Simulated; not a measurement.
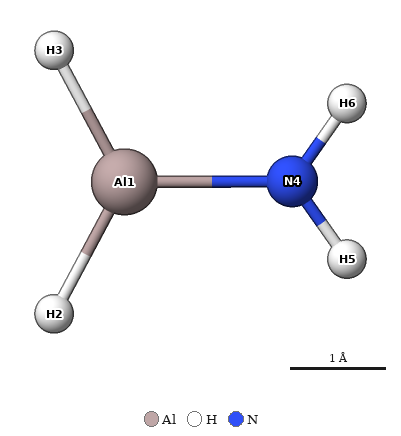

**Figure 1.** The input geometry (ball-and-stick view, seen at a tilt; atoms are numbered from 1 in the order of the input). Sticks mark near contacts. Bond lengths as drawn: Al–H 1.58 Å, Al–N 1.77 Å and H–N 1.01 Å.

## Run report: AlNH4, single-point calculation

- system: AlNH4
- method: RKS CAM-B3LYP-D4/def2-TZVPP

The geometry comes from this level: PBE0-D4/def2-TZVP.

**Input**
```yaml
crystal:
  periodic: [false, false, false]
  atoms:
    - {symbol: Al, position_ang: [-0.725486, 1.419048, 0.060232]}
    - {symbol: H, position_ang: [-0.716344, 1.214663, 1.630443]}
    - {symbol: H, position_ang: [0.188377, 2.459104, -0.708279]}
    - {symbol: N, position_ang: [-1.826220, 0.422480, -0.896117]}
    - {symbol: H, position_ang: [-2.450502, -0.271607, -0.517898]}
    - {symbol: H, position_ang: [-1.919897, 0.466668, -1.898016]}
basis:
  gaussian: {orbitals: def2-TZVPP}
hamiltonian: {xc: {name: CAM-B3LYP}, dispersion: d4}
```

Run on 4 threads of Arm Neoverse V2, 23 GiB of memory available, shared host.

Launched with:
```bash
dft run in.yaml --threads 4 --pin off --events-out ev --progress --plain --max-ram 9574MiB
```

**Log**
```
Functional definition: CAM-B3LYP
  name "CAM-B3LYP"
  cite "Yanai, Tew & Handy, Chem. Phys. Lett. 393, 51 (2004) doi:10.1016/j.cplett.2004.06.011"
  cite "Iikura, Tsuneda, Yanai & Hirao, J. Chem. Phys. 115, 3540 (2001) doi:10.1063/1.1383587"
  cite "Becke, Phys. Rev. A 38, 3098 (1988) doi:10.1103/PhysRevA.38.3098"
  cite "Lee, Yang & Parr, Phys. Rev. B 37, 785 (1988) doi:10.1103/PhysRevB.37.785"
  cite "Vosko, Wilk & Nusair, Can. J. Phys. 58, 1200 (1980) doi:10.1139/p80-159"
  parameter alpha = 0.19
  parameter beta = 0.46
  parameter omega = 0.33/bohr
  parameter ac = 0.81
  # Exact exchange under (alpha + beta erf(omega r))/r, Becke's under what is left of 1/r.
  exchange = (1 - alpha - beta)*b88_x + beta*b88_x_sr(omega) + alpha*exact_x + beta*exact_x_lr(omega)
  correlation = (1 - ac)*vwn5_c + ac*lyp_c
679 factors; their error is unknown
195 factors; integrals over basis functions are off by at most 1.8e-5 eV
mean field evaluation 1: about -8146.7706 eV, gradient 5.9e1 eV
mean field evaluation 2: about -8140.1697 eV, gradient 7.7e1 eV
mean field evaluation 4: about -8153.1388 eV, gradient 5.8e-1 eV
mean field evaluation 8: about -8153.1489 eV, gradient 1.8e-1 eV
mean field -8153.14893539 eV, -299.6226969728 hartree, gradient 1.9e-5 eV, S^2 0.000000; 0 other end points of the search recorded, 0 dependent functions left out
reference -8153.14905074 eV, -299.6227012117 hartree; 12, 12 occupied and 117, 117 virtual orbitals, 679 factors
Total energy: -8153.20223555 eV, -299.6246557176 hartree
```

**Summary**

| quantity | value |
| --- | --- |
| outcome | converged |
| total energy | −8153.2022 eV |
| mean-field energy | −8153.1491 eV |
| dispersion energy | −0.0532 eV |
| SCF solution under orbital rotations | stable |
| wall time | 0.7 s (CPU time 2.3 s) |
| peak memory | 0.57 GiB |
